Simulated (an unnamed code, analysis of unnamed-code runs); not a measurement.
# P_i (6-fold void) (−1) in a 54-atom cell of BP (F-43m)

Wanted: the geometry of P_i (6-fold void) at charge −1 in BP (F-43m), and the states that it brings. We take a cell of 54 host atoms with 1 P put in.

Method: plane-wave PAW DFT, PBE; relaxation and single points of a defect supercell at fixed charge in a uniform background, in the unnamed code.

**1. The structure**

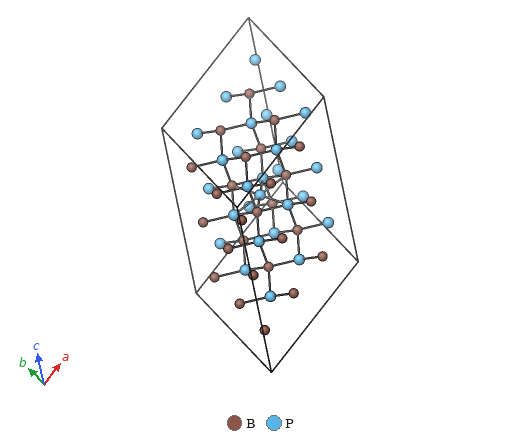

The cell as given, slightly off an axis (boron brown, phosphorus blue). Bonds to atoms that aren't drawn are left out.

The cell holds 55 atoms: 27 B and 28 P. Cell: a = 9.648 Å, b = 9.648 Å, c = 9.648 Å, α = 60.0°, β = 60.0°, γ = 60.0°. It derives from BP (space group F-43m). Nearest the centre at fractional (0.792, 0.125, 0.292): P55 at 0.00 Å, P38 at 1.89 Å, B3 at 1.89 Å, B45 at 1.89 Å, P50 at 1.89 Å, P20 at 1.89 Å, B39 at 1.89 Å, P52 at 2.95 Å. The cell carries charge −1.

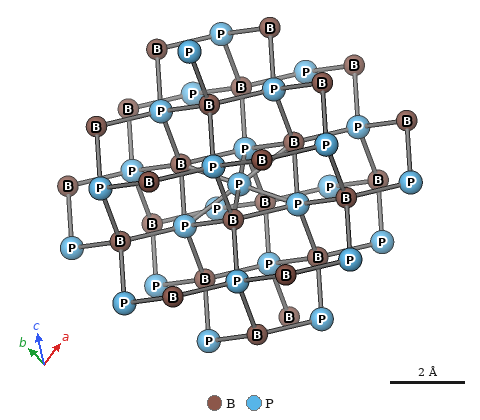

The atoms within 5 Å of the centre.

As a file:

```xyz
55
Lattice="0.0000 6.8221 6.8221 6.8221 0.0000 6.8221 6.8221 6.8221 0.0000" Properties=species:S:1:pos:R:3 pbc="T T T"
B     0.0000    0.0000    0.0000
P     3.4111    3.4111    3.4111
B     2.2740    2.2740    0.0000
P     5.6851    5.6851    3.4111
B     4.5481    4.5481    0.0000
P     7.9592    7.9592    3.4111
B     2.2740    0.0000    2.2740
P     5.6851    3.4111    5.6851
B     4.5481    2.2740    2.2740
P     7.9592    5.6851    5.6851
B     6.8221    4.5481    2.2740
P    10.2332    7.9592    5.6851
B     4.5481    0.0000    4.5481
P     7.9592    3.4111    7.9592
B     6.8221    2.2740    4.5481
P    10.2332    5.6851    7.9592
B     9.0962    4.5481    4.5481
P    12.5073    7.9592    7.9592
B     0.0000    2.2740    2.2740
P     3.4111    5.6851    5.6851
B     2.2740    4.5481    2.2740
P     5.6851    7.9592    5.6851
B     4.5481    6.8221    2.2740
P     7.9592   10.2332    5.6851
B     2.2740    2.2740    4.5481
P     5.6851    5.6851    7.9592
B     4.5481    4.5481    4.5481
P     7.9592    7.9592    7.9592
B     6.8221    6.8221    4.5481
P    10.2332   10.2332    7.9592
B     4.5481    2.2740    6.8221
P     7.9592    5.6851   10.2332
B     6.8221    4.5481    6.8221
P    10.2332    7.9592   10.2332
B     9.0962    6.8221    6.8221
P    12.5073   10.2332   10.2332
B     0.0000    4.5481    4.5481
P     3.4111    7.9592    7.9592
B     2.2740    6.8221    4.5481
P     5.6851   10.2332    7.9592
B     4.5481    9.0962    4.5481
P     7.9592   12.5073    7.9592
B     2.2740    4.5481    6.8221
P     5.6851    7.9592   10.2332
B     4.5481    6.8221    6.8221
P     7.9592   10.2332   10.2332
B     6.8221    9.0962    6.8221
P    10.2332   12.5073   10.2332
B     4.5481    4.5481    9.0962
P     7.9592    7.9592   12.5073
B     6.8221    6.8221    9.0962
P    10.2332   10.2332   12.5073
B     9.0962    9.0962    9.0962
P    12.5073   12.5073   12.5073
P     2.8426    7.3907    6.2536
```

Screening for the image-charge correction: ε∞ = 9.31, ε0 = 9.42, computed on the host (DFPT, PBEsol, on the r2SCAN cell), and a cell off the functional's own equilibrium shifts the ionic part.

The cell's shortest repeat is 9.6 Å.

**2. Relaxation, PBE**

Each atom starts 0.05 Å or so off its site in a random direction: a symmetric start keeps its symmetry, and would miss off-centre moves and Jahn–Teller distortions. Forces are taken at the zone centre alone. The cell holds 1 electron more than the neutral one, with a uniform background that keeps it neutral on the whole.

qm1.relax_smeared/input.yaml

```yaml
crystal:
  lattice:
    - [0.0, 2.27404919, 2.27404919]
    - [2.27404919, 0.0, 2.27404919]
    - [2.27404919, 2.27404919, 0.0]
  atoms:
    - { symbol: B, position: [0.0, 0.0, 0.0] }
    - { symbol: P, position: [0.75, 0.75, 0.75] }
  supercell: [3, 3, 3]
  defects:
    - { interstitial: { symbol: P, position: [0.791667, 0.125, 0.291667] } }
total_charge: -1
basis:
  ecutwfc: 420
  xc_grid: 2
hamiltonian:
  xc: pbe
  pseudopotentials: { kind: paw, paw: { folder: soft_1 } }
kpoints:
  mp_grid: { grid: [1, 1, 1] }
scf:
  occupations: { method: fermi_dirac, width: 0.01 }
  max_iter: 100
output:
  forces: true
  charged_corrections: { epsilon: 9.31, static_epsilon: 9.42 }
relax:
  f_tol: 0.01
  max_steps: 80
  random_displacement: { amplitude: 0.05, seed: 9547 }
checkpoint:
  write: "../qm1.relax_smeared.run"
  compress: false
  write_wavefunctions: true
  write_every: 100000
```

The run is started by

```bash
$ dft run input.yaml --threads 4 --pin off --max-ram 7536MiB --backend cpu --events-out ev --progress --plain --runs-dir out
```

Numbers of over 12 decimals in the logs are rounded to 6 here.

What it wrote:

```text
[... repeated set-up lines and file paths are left out, and long positions are rounded to six places ...]
Engine: dft, aarch64-unknown-linux-gnu
Pseudopotentials: kind: paw
Pseudopotential: B, paw, valence charge 3, recommended cutoff 420 eV (normal), soft_1/B.paw
Pseudopotential: P, paw, valence charge 5, recommended cutoff 420 eV (normal), soft_1/P.paw
Functional definition: PBE
  parameter kappa = 0.804
  parameter beta = 0.066725
  exchange = pbe_x(kappa = kappa, mu = beta*pi^2/3)
  correlation = pbe_c(beta = beta)
Crystal: 55 atoms, lattice volume = 635.029 Å³
Basis set: ecut = 420 eV, 12339 PW (Γ), exchange–correlation on 144×144×144 points (8 copies of the dense FFT grid, shifted against one another)
Bands: 166, of which v1, the nominal top of the filled ones, is band 111 counted from 1 (110 counted from 0)
Symmetry: 1 space group operations
k-points: 1
Non-local potential: B, projectors of the file, l = 0: 2, l = 1: 2, l = 2: 1
Non-local potential: P, projectors of the file, l = 0: 2, l = 1: 2, l = 2: 1
PAW form: soft (Blöchl's): semilocal exchange-correlation on the pseudo side does not see the compensation charge
PAW one-centre angular grid: B, 110 points (default); XC on 64 Gauss nodes
PAW one-centre angular grid: P, 110 points (default); XC on 64 Gauss nodes
Initial density: superposition of atomic densities (chi_scale 0.1, normalization cell, long waves kept (reshape's long-wave potential 0.01 eV rms))
Initial wavefunctions: pseudopotential atomic-orbital guess
Functional: x = pbe(κ = 0.804, μ = 0.219515), c = pbe(β = 0.066725)
SCF iter   1: F=—  HF=-25374.999029 eV  |F-HF|=—  |Δ(HF+E_count)|=         —  Δρ=9.60e-2  dr2=6.77e1  ethr=3.10e-3  ⟨swp⟩=9.0  Hψ=866  notcnv=0  defer=14
preconditioner: auto → Resta (q_TF=auto, 2.290 Å⁻¹)  ε∞=5.3  [insulator: Δε(μ)=0.154 eV  Ē_g=10.545 eV  σ=0.010 eV  W_gap=1.00  n_scr=136 (ndim 8)  ℏωp=22.0 eV  f_vac=0.000  D(μ)=0.18/eV (n_scr^D=0)  ε∞_Penn≈5.3]
SCF iter   2: F=—  HF=-25357.144195 eV  |F-HF|=—  |Δ(HF+E_count)|=    1.79e1  Δρ=4.37e-2  dr2=1.24e1  ethr=3.10e-3  ⟨swp⟩=3.0  Hψ=315  notcnv=0  defer=48
SCF iter   3: F=—  HF=-25353.466477 eV  |F-HF|=—  |Δ(HF+E_count)|=    3.68e0  Δρ=1.23e-2  dr2=1.53e0  ethr=3.10e-3  ⟨swp⟩=3.0  Hψ=207  notcnv=0  defer=48
SCF iter   4: F=—  HF=-25353.334718 eV  |F-HF|=—  |Δ(HF+E_count)|=   1.32e-1  Δρ=5.01e-3  dr2=4.39e-1  ethr=6.91e-4  ⟨swp⟩=3.0  Hψ=244  notcnv=0  defer=48
SCF iter   5: F=—  HF=-25353.315982 eV  |F-HF|=—  |Δ(HF+E_count)|=   1.87e-2  Δρ=1.86e-3  dr2=2.12e-2  ethr=1.98e-4  ⟨swp⟩=3.0  Hψ=210  notcnv=0  defer=48
SCF iter   6: F=—  HF=-25353.329428 eV  |F-HF|=—  |Δ(HF+E_count)|=   1.34e-2  Δρ=7.48e-4  dr2=5.96e-3  ethr=9.53e-6  ⟨swp⟩=4.0  Hψ=327  notcnv=0  defer=48
SCF iter   7: F=—  HF=-25353.331483 eV  |F-HF|=—  |Δ(HF+E_count)|=   2.06e-3  Δρ=3.38e-4  dr2=1.48e-3  ethr=2.69e-6  ⟨swp⟩=2.0  Hψ=207  notcnv=0  defer=48
SCF iter   8: F=—  HF=-25353.331837 eV  |F-HF|=—  |Δ(HF+E_count)|=   3.54e-4  Δρ=7.71e-5  dr2=3.91e-5  ethr=6.68e-7  ⟨swp⟩=2.0  Hψ=171  notcnv=0  defer=48
SCF iter   9: F=—  HF=-25353.331870 eV  |F-HF|=—  |Δ(HF+E_count)|=   3.24e-5  Δρ=2.20e-5  dr2=3.22e-6  ethr=1.76e-8  ⟨swp⟩=3.0  Hψ=231  notcnv=0  defer=48
SCF iter  10: F=-25353.331874 eV  HF=-25353.331874 eV  |F-HF|=9.45e-8  |Δ(HF+E_count)|=   4.47e-6  Δρ=6.64e-6  dr2=4.97e-7  ethr=1.13e-9  ⟨swp⟩=5.0  Hψ=518  notcnv=0
SCF 1 converged in 10 iterations: F = -25353.331874 eV  dr2 = 4.97e-7
  greatest PAW one-centre occupation: 0.835 electrons in one spin orbital (limit 2), on the P atom at site 54 (counted from 0), in its partial waves of l = 0
relax step   1: F+E_penalty+E_count = -25353.33187412 eV  Δ(F+E_penalty+E_count) = +0.000e0 eV  max|allowed force component| = 9.477e0 eV/Å  Δτ_max = 0.0000 Å  (10 SCF iters, dr2 threshold 2.50e-6 eV, accepted)
[... the SCF cycles and remarks between the steps are left out from here to the last step ...]
relax step   2: F+E_penalty+E_count = -25357.08076293 eV  Δ(F+E_penalty+E_count) = -3.749e0 eV  max|allowed force component| = 4.061e0 eV/Å  Δτ_max = 0.1618 Å  (6 SCF iters, dr2 threshold 1.00e-4 eV, accepted)
relax step   3: F+E_penalty+E_count = -25358.35344414 eV  Δ(F+E_penalty+E_count) = -1.273e0 eV  max|allowed force component| = 1.456e0 eV/Å  Δτ_max = 0.2000 Å  (5 SCF iters, dr2 threshold 1.00e-4 eV, accepted)
relax step   4: F+E_penalty+E_count = -25359.03728678 eV  Δ(F+E_penalty+E_count) = -6.838e-1 eV  max|allowed force component| = 2.109e0 eV/Å  Δτ_max = 0.1952 Å  (5 SCF iters, dr2 threshold 1.00e-4 eV, accepted)
relax step   5: F+E_penalty+E_count = -25359.30634751 eV  Δ(F+E_penalty+E_count) = -2.691e-1 eV  max|allowed force component| = 1.795e0 eV/Å  Δτ_max = 0.1828 Å  (5 SCF iters, dr2 threshold 1.00e-4 eV, accepted)
relax step   6: F+E_penalty+E_count = -25359.67238607 eV  Δ(F+E_penalty+E_count) = -3.660e-1 eV  max|allowed force component| = 5.934e-1 eV/Å  Δτ_max = 0.2000 Å  (5 SCF iters, dr2 threshold 1.00e-4 eV, accepted)
relax step   7: F+E_penalty+E_count = -25359.73104723 eV  Δ(F+E_penalty+E_count) = -5.866e-2 eV  max|allowed force component| = 4.867e-1 eV/Å  Δτ_max = 0.0954 Å  (5 SCF iters, dr2 threshold 3.85e-5 eV, accepted)
relax step   8: F+E_penalty+E_count = -25359.90524304 eV  Δ(F+E_penalty+E_count) = -1.742e-1 eV  max|allowed force component| = 5.362e-1 eV/Å  Δτ_max = 0.2000 Å  (6 SCF iters, dr2 threshold 2.59e-5 eV, accepted)
relax step   9: F+E_penalty+E_count = -25359.91150433 eV  Δ(F+E_penalty+E_count) = -6.261e-3 eV  max|allowed force component| = 8.671e-1 eV/Å  Δτ_max = 0.1951 Å  (5 SCF iters, dr2 threshold 1.00e-4 eV, accepted)
relax step  10: F+E_penalty+E_count = -25360.00490308 eV  Δ(F+E_penalty+E_count) = -9.340e-2 eV  max|allowed force component| = 1.222e-1 eV/Å  Δτ_max = 0.0939 Å  (4 SCF iters, dr2 threshold 1.00e-4 eV, accepted)
relax step  11: F+E_penalty+E_count = -25360.00783559 eV  Δ(F+E_penalty+E_count) = -2.933e-3 eV  max|allowed force component| = 7.499e-2 eV/Å  Δτ_max = 0.0149 Å  (4 SCF iters, dr2 threshold 9.33e-7 eV, accepted)
relax step  12: F+E_penalty+E_count = -25360.00825482 eV  Δ(F+E_penalty+E_count) = -4.192e-4 eV  max|allowed force component| = 1.945e-2 eV/Å  Δτ_max = 0.0087 Å  (4 SCF iters, dr2 threshold 3.51e-7 eV, accepted)
relax step  13: F+E_penalty+E_count = -25360.00829802 eV  Δ(F+E_penalty+E_count) = -4.320e-5 eV  max|allowed force component| = 2.357e-2 eV/Å  Δτ_max = 0.0019 Å  (4 SCF iters, accepted)
SCF iter   1: F=—  HF=-25360.008321 eV  |F-HF|=—  |Δ(HF+E_count)|=         —  Δρ=4.06e-5  dr2=1.26e-5  ethr=3.93e-8  ⟨swp⟩=5.0  Hψ=391  notcnv=0  defer=47
SCF iter   2: F=—  HF=-25360.008314 eV  |F-HF|=—  |Δ(HF+E_count)|=   7.48e-6  Δρ=1.94e-5  dr2=2.18e-6  ethr=5.66e-9  ⟨swp⟩=2.0  Hψ=213  notcnv=0  defer=47
SCF iter   3: F=-25360.008313 eV  HF=-25360.008313 eV  |F-HF|=9.61e-9  |Δ(HF+E_count)|=   5.68e-7  Δρ=3.34e-6  dr2=5.08e-8  ethr=4.50e-11  ⟨swp⟩=4.0  Hψ=627  notcnv=0
SCF 14 converged in 3 iterations: F = -25360.008313 eV  dr2 = 5.08e-8
relax step  14: F+E_penalty+E_count = -25360.00831322 eV  Δ(F+E_penalty+E_count) = -1.519e-5 eV  max|allowed force component| = 7.788e-3 eV/Å  Δτ_max = 0.0009 Å  (3 SCF iters, accepted)
NSCF: frozen V_eff on 1 k-points
the band table was solved once a step of the walk had ended and its energy, with any forces and stress, was formed, with the checks that follow a solve (938 applications of the Hamiltonian). They found nothing against the state; [...]
SCF converged after 3 iterations
Free energy (F): -25360.008313 eV
Harris-Foulkes:  -25360.008313 eV  (|F-HF|=9.61e-9)
Internal energy: -25360.008313 eV  (E = F + TS)
E sigma→0 (E₀):  -25360.008313 eV
Fermi energy:    10.124408 eV
--- Per-component energies (eV) ---
  E_band       = 689.980179
  E_kinetic    = 3424.942590
  E_local      = -1757.924116  (includes V_loc(G=0)·N_el)
  E_nonlocal   = 1103.430766
  E_hartree    = 514.586823
  E_xc         = -2983.500974
  E_vxc        = -2824.423158  (∫ρ·V_xc dr)
  E_paw        = -17740.271015  (= ΣΔE_a)
  E_vpaw       = -285.220721  (= ΣTr[D̂ρ^β])
  E_aug_tail   = 0.000167  (compensation charges beyond the density's cutoff)
  E_ewald      = -7921.272553
  E_smearing   = -0.000000  (= −TS)
  E_closure    = 0.000000  (closes the sum)
  E_deformation_potential = -16.504304  (in the stress; not in F)
  Σ components = -25360.008313   (vs F -25360.008313, Δ=0.00e0)
--- Forces (eV/Å), atoms counted from 1 ---
  atom   1  B      0.00029708     0.00134492    -0.00116614
  atom   2  P      0.00027637     0.00022097     0.00005479
  atom   3  B     -0.00063576    -0.00082836    -0.00038926
  [... 16 atoms left out ...]
  atom  20  P      0.00003789    -0.00062497    -0.00101265
  [... 1 atom left out ...]
  atom  22  P     -0.00030053    -0.00013151    -0.00022063
  [... 15 atoms left out ...]
  atom  38  P     -0.00046397     0.00129027     0.00044330
  atom  39  B     -0.00009630    -0.00047401     0.00059970
  [... 1 atom left out ...]
  atom  41  B     -0.00040398    -0.00057901     0.00024635
  [... 3 atoms left out ...]
  atom  45  B     -0.00043925    -0.00016832    -0.00030606
  [... 4 atoms left out ...]
  atom  50  P      0.00778766    -0.00469472     0.00083909
  [... 1 atom left out ...]
  atom  52  P     -0.00079971    -0.00069149     0.00058624
  [... 2 atoms left out ...]
  atom  55  P     -0.00761625     0.00522449     0.00085450
  max |Σ_I F_I| component: 5.63e-5 eV/Å
--- Charged-cell corrections in eV (Makov–Payne, q = -1.000 e, ε = 9.420) ---
  F (periodic)     = -25360.008313  (uncorrected; the corrections below are reported, never added to it)
  E_corr1          = +0.256830  (monopole, q²α_M/2εL)
  F Makov-Payne    = -25359.751483  (F + E_corr1; no measured alignment; for a localised charge, not one spread in a band: unchecked)
  no potential alignment in this run, which stands beside a crystal: run the host's input off dft write-host-input, and read the two finished runs by dft place-levels (neither reads a slab, a wire or a sheet, whose cell leaves a vacuum)
--- Band table (eV) ---
  k-point 0: bands = ["-6.2563", "-4.8984", "-4.6678", "-4.2498", [... 158 left out ...] "16.7582", "16.9908", "17.2929", "17.3292"]
--- Relaxed structure (14 steps of the walk, 14 accepted, 0 SCFs on fresh bases) ---
  F+E_penalty+E_count = -25360.00831322 eV   max|allowed force component| = 7.788e-3 eV/Å
  atoms:
    - { symbol: B, position: [0.015716, -0.005685, -0.029925] }
    - { symbol: P, position: [0.247117, 0.252282, 0.252026] }
    - { symbol: B, position: [-0.012695, 0.022718, 0.355764] }
    [... 16 atoms left out ...]
    - { symbol: P, position: [0.570594, 0.260017, 0.255595] }
    [... 1 atom left out ...]
    - { symbol: P, position: [0.576959, 0.255278, 0.587610] }
    [... 15 atoms left out ...]
    - { symbol: P, position: [0.910333, 0.264907, 0.257759] }
    - { symbol: B, position: [0.637135, 0.014395, 0.350034] }
    [... 1 atom left out ...]
    - { symbol: B, position: [0.659189, 0.004902, 0.673196] }
    [... 3 atoms left out ...]
    - { symbol: B, position: [0.659086, 0.340876, 0.338399] }
    [... 4 atoms left out ...]
    - { symbol: P, position: [1.037846, 0.850002, 0.186546] }
    [... 1 atom left out ...]
    - { symbol: P, position: [0.907911, 0.923123, 0.594648] }
    [... 2 atoms left out ...]
    - { symbol: P, position: [0.843000, 0.044847, 0.261470] }
```

The job ended after 55 s (4 threads of Arm Neoverse N1, shared host; peak memory 0.73 GiB).

Step by step:

```csv
step,energy less that of the first step (eV),largest force component (eV/Å)
1,0.0000,9.4772
2,-3.7489,4.0606
3,-5.0216,1.4559
4,-5.7054,2.1087
5,-5.9745,1.7945
6,-6.3405,0.5934
7,-6.3992,0.4867
8,-6.5734,0.5362
9,-6.5796,0.8671
10,-6.6730,0.1222
11,-6.6760,0.0750
12,-6.6764,0.0195
13,-6.6764,0.0236
14,-6.6764,0.0078
```

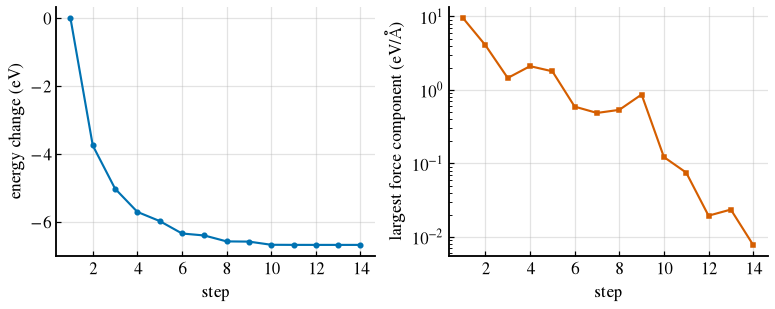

Energy and largest force along the relaxation.

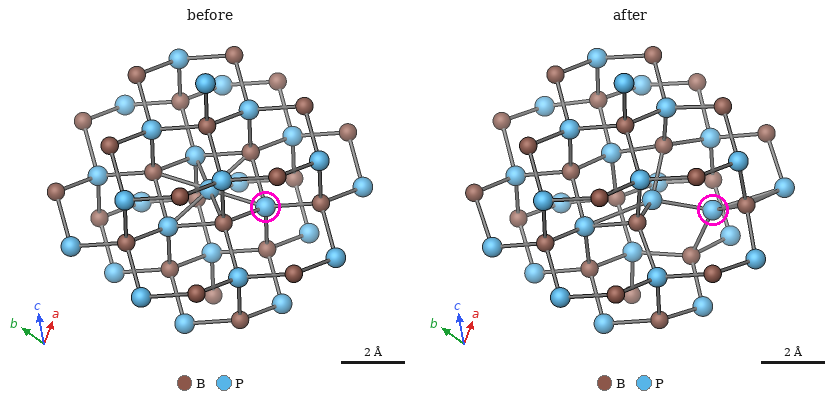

Before and after: the atoms that start within 5 Å of the centre. P50, which moves most, is ringed if it is among them.

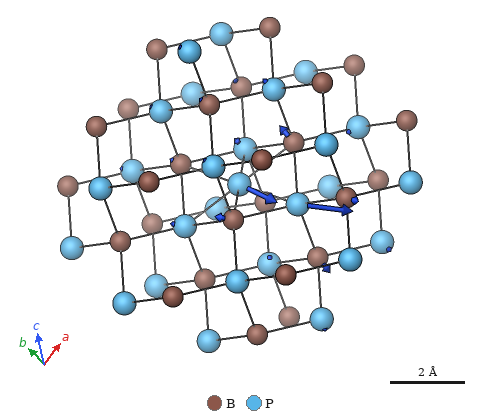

Displacements in the relaxation from the typed sites near the centre, exaggerated, the mean shift taken out; the longest in the cell stands for 1.04 Å.

The atoms that moved most (Å, from the sites as typed, ahead of the random displacement, the mean shift of all atoms taken out):

```csv
atom,dx,dy,dz,length
P50,-0.889,0.399,0.374,1.044
P55,-0.754,0.149,-0.194,0.793
B3,0.306,0.071,0.071,0.322
B1,-0.244,-0.092,0.071,0.271
B39,0.211,-0.083,-0.101,0.248
B15,-0.149,0.062,-0.101,0.190
P38,0.153,0.015,0.061,0.165
P52,0.120,0.022,-0.013,0.122
```

The largest force component ends at 0.0078 eV/Å, within the tolerance of 0.01 eV/Å. The energy fell by 6.68 eV, counted from the randomly displaced start.

Neighbours of P55 at the end:

```csv
atom,distance (Å)
B39,1.843
B3,1.894
P50,2.014
P20,2.407
P38,2.492
B1,2.606
P42,2.737
B45,2.755
```

Among the bonds that opened: P50–B39 1.97 to 3.20 Å.

Among the atoms that came to bonding distance: P50–P8 2.41 Å (from 3.22).

[end of part 1 of 2]

[Logs are printed without paths, hosts, clocks, repeated set-up lines and the standing remarks that a program may print on its own settings, such as how far it seeks lower states.]

[Hosts, paths, dates, database ids (printed as entryN), source tags and the programs' standing remarks are cut or masked in the printed files.]

[A defect's name tells the site on which it was built; relaxed atoms can leave that site.]

[For some hosts the program warned that the k-mesh of the response run may be too coarse for force constants and the static dielectric constant; such warnings are not shown here.]
